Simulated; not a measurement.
# Single-point calculation, with input and output: GdBi2BrO4 (part 1 of 2)

- system: GdBi2BrO4 (16 atoms in the cell)
- method: DFT, PBEsol, plane waves, PAW, Ueff = 3 eV on Gd f, spin-polarised

The structure derives from an entry of the Crystallography Open Database. Figures and captions count atoms from 1; the log counts them from 0 in places.

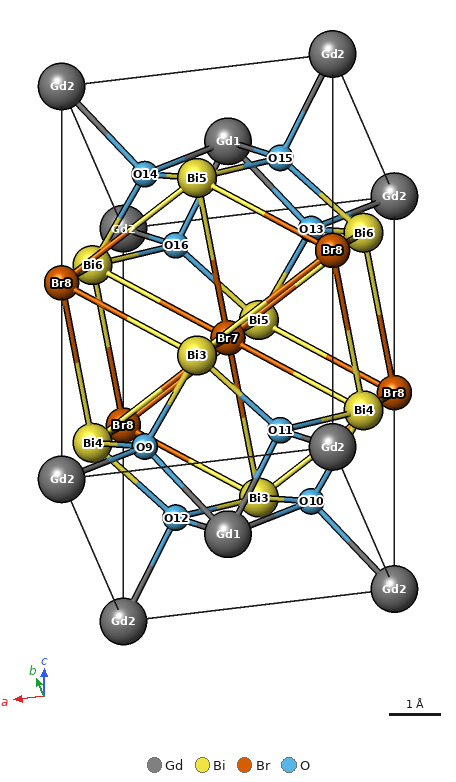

*The structure as given in the input (ball-and-stick view of the cell of the calculation, seen at an oblique angle; atoms are numbered from 1 in the order of the input). An atom can appear more than once, as a periodic image.*

**Results in brief**

- outcome: converged
- space group (tolerance 0.01 Å): P4/mmm (123)
- electrons treated: 158
- free energy: −77395.2663 eV
- Fermi energy: 10.114 eV
- gap on the k-point mesh: 1.30 eV
- net moment of the cell: 14.00 μB
- integrated absolute moment: 14.08 μB
- pressure: −0.07 GPa
- largest force (length of the vector): 0.011 eV/Å
- hardware: 8 threads of Arm Neoverse V1, 24 GiB of memory available, shared host
- wall time: 3.7 s (CPU time 26 s)
- peak memory: 1.1 GiB

**Remarks**

Settings chosen away from the usual ones: scf.initial_density.chi_scale set to 0.0. DFT+U on an f shell has many self-consistent states, and spin–orbit coupling is left out here.

**The input**
```yaml
crystal:
  lattice:
    - [3.8882099713, 3.8882099713, 0.0]
    - [3.8882099713, -3.8882099713, 0.0]
    - [0.0, 0.0, -9.1296632568]
  atoms:
    - { symbol: Gd, position: [0.5, 0.5, 0.0], spin: 7.55 }
    - { symbol: Gd, position: [0.0, 0.0, 0.0], spin: 7.55 }
    - { symbol: Bi, position: [0.5, 0.0, 0.2739780116] }
    - { symbol: Bi, position: [0.0, 0.5, 0.2739780116] }
    - { symbol: Bi, position: [0.5, 0.0, 0.7260219884] }
    - { symbol: Bi, position: [0.0, 0.5, 0.7260219884] }
    - { symbol: Br, position: [0.5, 0.5, 0.5] }
    - { symbol: Br, position: [0.0, 0.0, 0.5] }
    - { symbol: O, position: [0.75, 0.75, 0.1533868317] }
    - { symbol: O, position: [0.25, 0.25, 0.1533868317] }
    - { symbol: O, position: [0.25, 0.75, 0.1533868317] }
    - { symbol: O, position: [0.75, 0.25, 0.1533868317] }
    - { symbol: O, position: [0.25, 0.25, 0.8466131683] }
    - { symbol: O, position: [0.75, 0.75, 0.8466131683] }
    - { symbol: O, position: [0.25, 0.75, 0.8466131683] }
    - { symbol: O, position: [0.75, 0.25, 0.8466131683] }
basis:
  ecutwfc: 420
  xc_grid: 2
kpoints:
  mp_grid: { grid: [3, 3, 2], shift: [0.0, 0.0, 0.5] }
hamiltonian:
  xc: pbesol
  hubbard: { sites: [{ species: Gd, l: f, u_eff: 3.0 }] }
scf:
  occupations: { method: gaussian, width: 0.02 }
  lower_state_search: "off"
  initial_density: { chi_scale: 0.0 }
output:
  forces: true
  eigenvalues: true
  stress: true
magnetization:
  spin_polarized: true
```

Command:
```bash
dft run input.yaml --threads 8 --pin off --max-ram 14336MiB --backend cpu --events-out ev --progress --plain --runs-dir out
```

**Output**
```
Gd: projections on atomic orbitals take those of the free atom [Kr 4d10] 4f7 5s2 5p6 5d1 6s2, of charge +0.00 (hamiltonian.pseudopotentials.projection_atoms); the dataset's partial waves leave at most 2.5e-4 of an orbital's norm unspanned inside its sphere
Bi: projections on atomic orbitals take those of the free atom [Xe 4f14] 5d10 6s2 6p3, of charge +0.00 (hamiltonian.pseudopotentials.projection_atoms); the dataset's partial waves leave at most 4.7e-5 of an orbital's norm unspanned inside its sphere
Br: projections on atomic orbitals take those of the free atom [Ar 3d10] 4s2 4p5, of charge +0.00 (hamiltonian.pseudopotentials.projection_atoms); the dataset's partial waves leave at most 2.8e-6 of an orbital's norm unspanned inside its sphere
O: projections on atomic orbitals take those of the free atom [He] 2s2 2p4, of charge +0.00 (hamiltonian.pseudopotentials.projection_atoms); the dataset's partial waves leave at most 1.9e-8 of an orbital's norm unspanned inside its sphere
Engine: dft, aarch64-unknown-linux-gnu
Pseudopotentials: kind: paw
Pseudopotential: Gd, paw, valence charge 18, recommended cutoff 420 eV (normal), Gd.paw
Pseudopotential: Bi, paw, valence charge 15, recommended cutoff 420 eV (normal), Bi.paw
Pseudopotential: Br, paw, valence charge 7, recommended cutoff 420 eV (normal), Br.paw
Pseudopotential: O, paw, valence charge 6, recommended cutoff 420 eV (normal), O.paw
Functional definition: PBEsol
  exchange = pbesol_x
  correlation = pbesol_c
Crystal: 16 atoms, lattice volume = 276.048 Å³
Basis set: ecut = 420 eV, 5379 PW (Γ), exchange–correlation on 80×80×128 points (8 copies of the dense FFT grid, shifted against one another)
Bands: 104, of which v1, the nominal top of the filled ones, is band 79 counted from 1 (78 counted from 0)
Symmetry: 32 space group operations
Space group: P4/mmm (ITA 123), of the structure as read, at distance tolerance 6.5e-5 Å
Magnetic group: BNS 123.339 (UNI 999), of the structure as read, at distance tolerance 6.5e-5 Å
k-points: 3 of 18
Non-local potential: Gd, projectors of the file, l = 0: 3, l = 1: 2, l = 2: 2, l = 3: 3
Non-local potential: Bi, projectors of the file, l = 0: 2, l = 1: 2, l = 2: 2, l = 3: 2
Non-local potential: Br, projectors of the file, l = 0: 2, l = 1: 2, l = 2: 2
Non-local potential: O, projectors of the file, l = 0: 2, l = 1: 2, l = 2: 1
PAW form: soft (Blöchl's): semilocal exchange-correlation on the pseudo side does not see the compensation charge
PAW frozen core: Gd, regenerated for the run's functional, and the local potential with it (the file was generated under x = pbe(κ = 0.804, μ = 0.2195149727645171), c = pbe(β = 0.06672455060314922))
PAW frozen core: Bi, regenerated for the run's functional, and the local potential with it (the file was generated under x = pbe(κ = 0.804, μ = 0.2195149727645171), c = pbe(β = 0.06672455060314922))
PAW frozen core: Br, regenerated for the run's functional, and the local potential with it (the file was generated under x = pbe(κ = 0.804, μ = 0.2195149727645171), c = pbe(β = 0.06672455060314922))
PAW frozen core: O, regenerated for the run's functional, and the local potential with it (the file was generated under x = pbe(κ = 0.804, μ = 0.2195149727645171), c = pbe(β = 0.06672455060314922))
PAW one-centre angular grid: Gd, 590 points (default); XC on 64 Gauss nodes
PAW one-centre angular grid: Bi, 590 points (default); XC on 64 Gauss nodes
PAW one-centre angular grid: Br, 110 points (default); XC on 64 Gauss nodes
PAW one-centre angular grid: O, 110 points (default); XC on 64 Gauss nodes
Initial density: superposition of atomic densities (chi_scale 0, normalization cell)
Starting moments: Σ|m| = 15.1 μB on 2 of 16 sites
Initial wavefunctions: pseudopotential atomic-orbital guess
Functional: x = pbesol(κ = 0.804, μ = 0.12345679012345678), c = pbesol(β = 0.046)
SCF iter   1: F=—  HF=-77408.043437 eV  |F-HF|=—  |Δ(HF+E_count)|=         —  Δρ=1.54e-1 (↑1.29e-1 ↓1.54e-1)  dr2=7.21e1  dr2_m=3.91e1  M=14.000 μB ∫|m|=14.580 μB  β_m=1.00  ethr=3.10e-3  ⟨swp⟩=6.0  Hψ=2289  notcnv=0  defer=6
preconditioner: auto → Resta (q_TF=auto, 2.486 Å⁻¹)  ε∞=3.9  [insulator: Δε(μ)=2.162 eV  Ē_g=16.361 eV  σ=0.020 eV  W_gap=1.00  n_scr=66 (ndim 8)  ℏωp=27.7 eV  f_vac=0.000  D(μ)=0.00/eV (n_scr^D=0)  ε∞_Penn≈3.9]
spin=Collinear: Resta preconditioning applied to the charge; magnetization (m = ρ↑ − ρ↓) channel mixes plain (no charge-response kernel on spin).
SCF iter   2: F=—  HF=-77386.711337 eV  |F-HF|=—  |Δ(HF+E_count)|=    2.13e1  Δρ=2.84e-2 (↑2.56e-2 ↓2.84e-2)  dr2=1.28e1  dr2_m=2.28e-1  M=14.000 μB ∫|m|=14.218 μB  β_m=1.00  ethr=3.10e-3  ⟨swp⟩=3.0  Hψ=1314  notcnv=0  defer=79
SCF iter   3: F=—  HF=-77389.623470 eV  |F-HF|=—  |Δ(HF+E_count)|=    2.91e0  Δρ=1.72e-2 (↑1.68e-2 ↓1.72e-2)  dr2=1.93e0  dr2_m=2.15e-3  M=14.000 μB ∫|m|=14.098 μB  β_m=0.30  ethr=3.10e-3  ⟨swp⟩=3.2  Hψ=1146  notcnv=0  defer=77
SCF iter   4: F=—  HF=-77392.429572 eV  |F-HF|=—  |Δ(HF+E_count)|=    2.81e0  Δρ=5.62e-3 (↑5.62e-3 ↓5.02e-3)  dr2=4.56e-1  dr2_m=3.13e-3  M=14.000 μB ∫|m|=14.120 μB  β_m=0.30  ethr=1.22e-3  ⟨swp⟩=3.8  Hψ=1310  notcnv=0  defer=75
SCF iter   5: F=—  HF=-77393.907866 eV  |F-HF|=—  |Δ(HF+E_count)|=    1.48e0  Δρ=3.75e-3 (↑3.29e-3 ↓3.75e-3)  dr2=2.30e-1  dr2_m=3.76e-3  M=14.000 μB ∫|m|=14.094 μB  β_m=1.00  ethr=2.88e-4  ⟨swp⟩=3.3  Hψ=1124  notcnv=0  defer=72
SCF iter   6: F=—  HF=-77394.597014 eV  |F-HF|=—  |Δ(HF+E_count)|=   6.89e-1  Δρ=1.31e-3 (↑1.31e-3 ↓1.24e-3)  dr2=2.28e-2  dr2_m=1.07e-4  M=14.000 μB ∫|m|=14.085 μB  β_m=1.00  ethr=1.45e-4  ⟨swp⟩=3.2  Hψ=1163  notcnv=0  defer=72
SCF iter   7: F=—  HF=-77394.945103 eV  |F-HF|=—  |Δ(HF+E_count)|=   3.48e-1  Δρ=8.25e-4 (↑8.25e-4 ↓5.99e-4)  dr2=5.39e-3  dr2_m=2.16e-4  M=14.000 μB ∫|m|=14.084 μB  β_m=1.00  ethr=1.44e-5  ⟨swp⟩=3.8  Hψ=1289  notcnv=0  defer=72
SCF iter   8: F=—  HF=-77395.105617 eV  |F-HF|=—  |Δ(HF+E_count)|=   1.61e-1  Δρ=4.15e-4 (↑4.15e-4 ↓2.40e-4)  dr2=9.11e-4  dr2_m=8.29e-5  M=14.000 μB ∫|m|=14.084 μB  β_m=1.00  ethr=3.41e-6  ⟨swp⟩=3.2  Hψ=1193  notcnv=0  defer=72
SCF iter   9: F=—  HF=-77395.187169 eV  |F-HF|=—  |Δ(HF+E_count)|=   8.16e-2  Δρ=1.90e-4 (↑1.34e-4 ↓1.90e-4)  dr2=2.44e-4  dr2_m=1.09e-5  M=14.000 μB ∫|m|=14.083 μB  β_m=0.30  ethr=5.76e-7  ⟨swp⟩=2.5  Hψ=1121  notcnv=0  defer=72
Mixer restart at iter 9: flushing history
spin-set hold released at iteration 9 (site moments contracting): the magnetisation degrees of freedom join the quasi-Newton model from the next iteration; the mixer history was flushed
SCF iter  10: F=—  HF=-77395.226690 eV  |F-HF|=—  |Δ(HF+E_count)|=   3.95e-2  Δρ=1.79e-4 (↑1.39e-4 ↓1.79e-4)  dr2=9.04e-5  dr2_m=4.45e-5  M=14.000 μB ∫|m|=14.082 μB  β_m=0.64  ethr=1.54e-7  ⟨swp⟩=2.8  Hψ=1144  notcnv=0  defer=72
SCF iter  11: F=—  HF=-77395.266289 eV  |F-HF|=—  |Δ(HF+E_count)|=   3.96e-2  Δρ=1.14e-4 (↑1.14e-4 ↓1.14e-4)  dr2=2.29e-5  dr2_m=2.69e-5  M=14.000 μB ∫|m|=14.081 μB  β_m=0.77  ethr=5.72e-8  ⟨swp⟩=3.8  Hψ=1456  notcnv=0  defer=70
SCF iter  12: F=—  HF=-77395.266317 eV  |F-HF|=—  |Δ(HF+E_count)|=   2.79e-5  Δρ=9.63e-5 (↑9.63e-5 ↓5.08e-5)  dr2=4.37e-5  dr2_m=4.40e-6  M=14.000 μB ∫|m|=14.081 μB  β_m=0.72  ethr=1.45e-8  ⟨swp⟩=2.8  Hψ=1132  notcnv=0  defer=70
SCF iter  13: F=—  HF=-77395.266305 eV  |F-HF|=—  |Δ(HF+E_count)|=   1.16e-5  Δρ=2.64e-5 (↑2.37e-5 ↓2.64e-5)  dr2=5.37e-6  dr2_m=2.99e-7  M=14.000 μB ∫|m|=14.081 μB  β_m=0.71  ethr=1.45e-8  ⟨swp⟩=2.0  Hψ=1087  notcnv=0  defer=70
SCF iter  14: F=—  HF=-77395.266305 eV  |F-HF|=—  |Δ(HF+E_count)|=   2.62e-7  Δρ=8.90e-6 (↑5.05e-6 ↓8.90e-6)  dr2=5.84e-7  dr2_m=2.68e-8  M=14.000 μB ∫|m|=14.081 μB  β_m=0.63  ethr=3.40e-9  ⟨swp⟩=2.0  Hψ=823  notcnv=0  defer=70
SCF iter  15: F=—  HF=-77395.266305 eV  |F-HF|=—  |Δ(HF+E_count)|=   5.20e-9  Δρ=3.51e-6 (↑2.89e-6 ↓3.51e-6)  dr2=1.62e-7  dr2_m=3.63e-9  M=14.000 μB ∫|m|=14.081 μB  β_m=0.82  ethr=3.69e-10  ⟨swp⟩=2.0  Hψ=1016  notcnv=0  defer=70
SCF iter  16: F=-77395.266306 eV  HF=-77395.266306 eV  |F-HF|=9.12e-9  |Δ(HF+E_count)|=   2.15e-7  Δρ=7.77e-7 (↑7.34e-7 ↓7.77e-7)  dr2=1.20e-8  dr2_m=4.86e-11  M=14.000 μB ∫|m|=14.081 μB  ethr=6.33e-11  ⟨swp⟩=14.2  Hψ=3238  notcnv=0
SCF 1 converged in 16 iterations: F = -77395.266306 eV  dr2 = 1.20e-8
  greatest PAW one-centre occupation: 0.999 electrons in one spin orbital (limit 2), on the Gd atom at site 1 (counted from 0), in its partial waves of l = 0
```

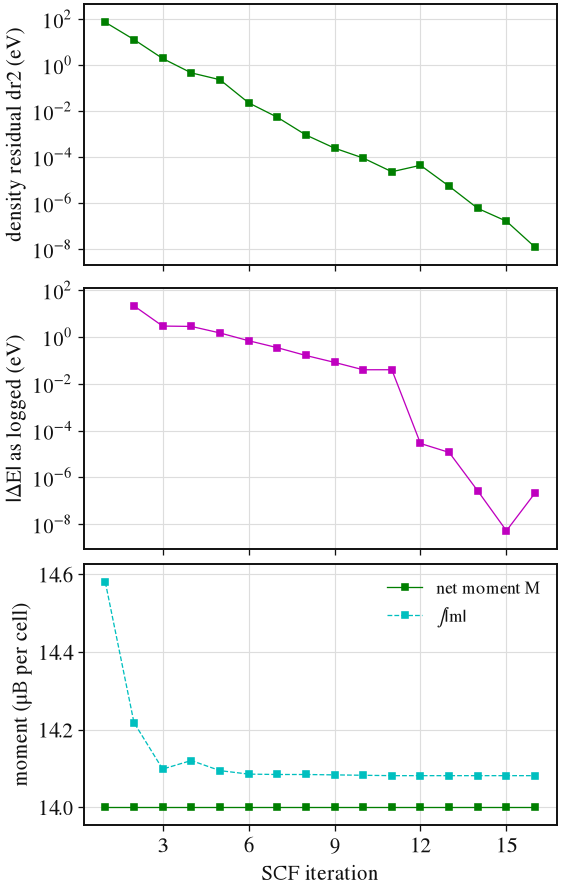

*Convergence of the self-consistent field: density residual dr2, size of the energy change and magnetic moment against the SCF iteration.*

The residual falls almost steadily, with no more than small rises. The net moment stays at 14.0 μB per cell.

```
SCF converged after 16 iterations
Magnetization: 14.0000 μB (86.0000 up, 72.0000 down)
Absolute magnetization: 14.0819 μB (∫|ρ↑−ρ↓|, with the PAW one-centre terms)
Spin contamination: 0.0136 ħ² per cell (⟨S²⟩ above its minimum at these occupations)
Per-site moments (μB) at R_I (Å): [(6.860623699700106, 0.9883297425539463), (6.860623699700106, 0.9883297425539463), (0.00050283479559584, 0.9216075528150413), (0.0005028347955959289, 0.9216075528150413), (0.000502834795595701, 0.9216075528150414), (0.0005028347955957806, 0.9216075528150414), (0.0001043693395939114, 1.4180127623771497), (0.0001043693395939114, 1.4180127623771497), (-0.0036925840954268228, 0.9216075528150413), (-0.003692584095426819, 0.9216075528150413), (-0.0036925840954266094, 0.9216075528150413), (-0.0036925840954265916, 0.9216075528150413), (-0.0036925840954267234, 0.9216075528150414), (-0.0036925840954267295, 0.9216075528150414), (-0.0036925840954263652, 0.9216075528150414), (-0.0036925840954264173, 0.9216075528150414)]
Free energy (F): -77395.266306 eV
Harris-Foulkes:  -77395.266306 eV  (|F-HF|=9.12e-9)
Internal energy: -77395.266306 eV  (E = F + TS)
E sigma→0 (E₀):  -77395.266306 eV
Fermi energy:    10.114233 eV
```
